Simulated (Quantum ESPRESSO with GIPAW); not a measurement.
# Parts of the ¹⁹F shielding in K₂YF₅

K₂YF₅, orthorhombic, space group Pnma (No. 62). Shieldings were computed by the GIPAW method with PBEsol in Quantum ESPRESSO, with the atoms as given. The method adds up four parts: the currents of the core electrons, of the valence electrons as smooth waves, and two corrections for what these waves miss close to the nucleus, one diamagnetic and one paramagnetic.

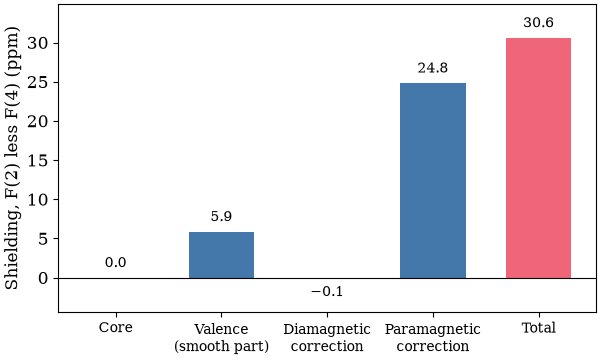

| site | neighbours | core | valence | diamagnetic corr. | paramagnetic corr. | shielding (ppm) |
| --- | --- | --- | --- | --- | --- | --- |
| F(4) | one Y and four K at 2.25 to 2.72 Å | 305.8 | 65.4 | 43.0 | −250.0 | 164.2 |
| F(3) | two Y and three K at 2.28 to 3.33 Å | 305.8 | 67.3 | 43.1 | −241.1 | 175.1 |
| F(1) | one Y and four K at 2.26 to 2.75 Å | 305.8 | 69.1 | 43.0 | −234.8 | 183.1 |
| F(2) | one Y and four K at 2.25 to 2.84 Å | 305.8 | 71.2 | 42.9 | −225.2 | 194.8 |

F(2) is shielded by 30.6 ppm more than F(4). Most of this, 24.8 ppm, comes from the paramagnetic correction. The core, though it shields strongly, is taken from the free atom and drops out of the difference. Paramagnetic currents need empty states that the field can mix in, so they answer to bonding far more than diamagnetic ones do.

Wall times in the study that this comes from, which may hold more runs than are used here (PBEsol, K2YF5, 32 atoms, k-mesh 2×2×2, cutoff 55 Ry), all on 4 MPI ranks of Arm Neoverse V1, shared host:

| program | run | wall time |
| --- | --- | --- |
| Quantum ESPRESSO's pw.x | SCF | 2.5 min |
| Quantum ESPRESSO's gipaw.x | NMR shieldings | 16 min |

Each time is that of one step. Some steps read the files of earlier runs, which need not all be listed here.

[This study's Quantum ESPRESSO runs used a patched development version (8.0dev).]
